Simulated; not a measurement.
Cell and atoms:

```xyz
2
Lattice="2.7200 0.0000 0.0000 -1.3600 2.3556 0.0000 0.0000 0.0000 4.2968" Properties=species:S:1:pos:R:3 pbc="T T T"
Ru    0.0000    1.5704    1.0742
Ru    1.3600    0.7852    3.2226
```

> Describe what this structure looks like.

The element is ruthenium. Space group: P6_3/mmc (No. 194). Lattice: primitive hexagonal. The structure is of the kind named hexagonal close-packed (Mg type). The cell holds two atoms. About every Ru there are twelve Ru in an anticuboctahedral arrangement at 2.66 to 2.72 Å. The bonds build a three-dimensional framework.

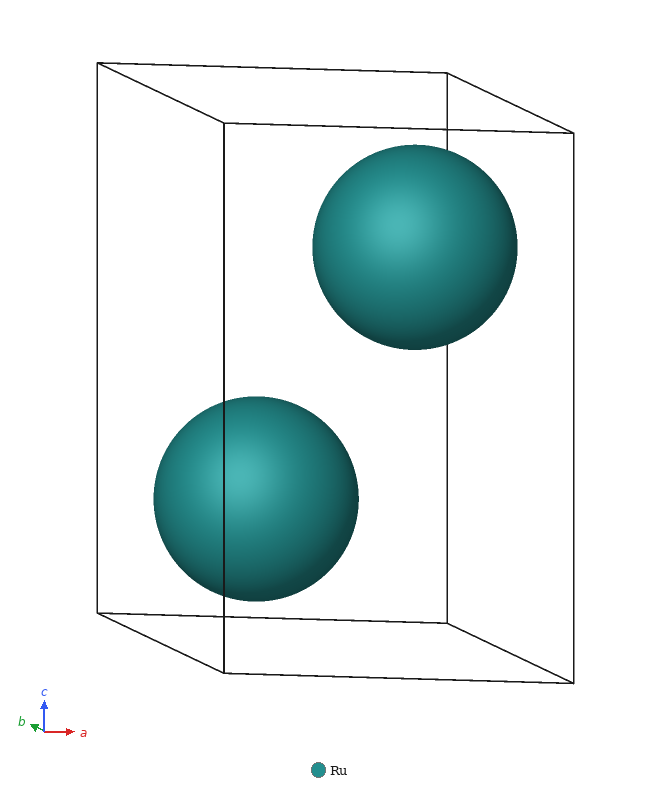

Spheres-only representation of a periodic structure, projected slightly off an axis. The lines enclose the conventional unit cell; boundary atoms appear with their images.

It goes back to a structure based on an entry of the Materials Project. This is the structure after a relaxation with DFT PBE, scalar-relativistic, plane waves, PAW.

A run of the PBE cell relaxation behind this (2 atoms in its input) took 8.6 s of wall time on 4 threads of Arm Neoverse V1, with a peak memory of 0.41 GiB. The host was shared, so the time is rough. The program was a development build.
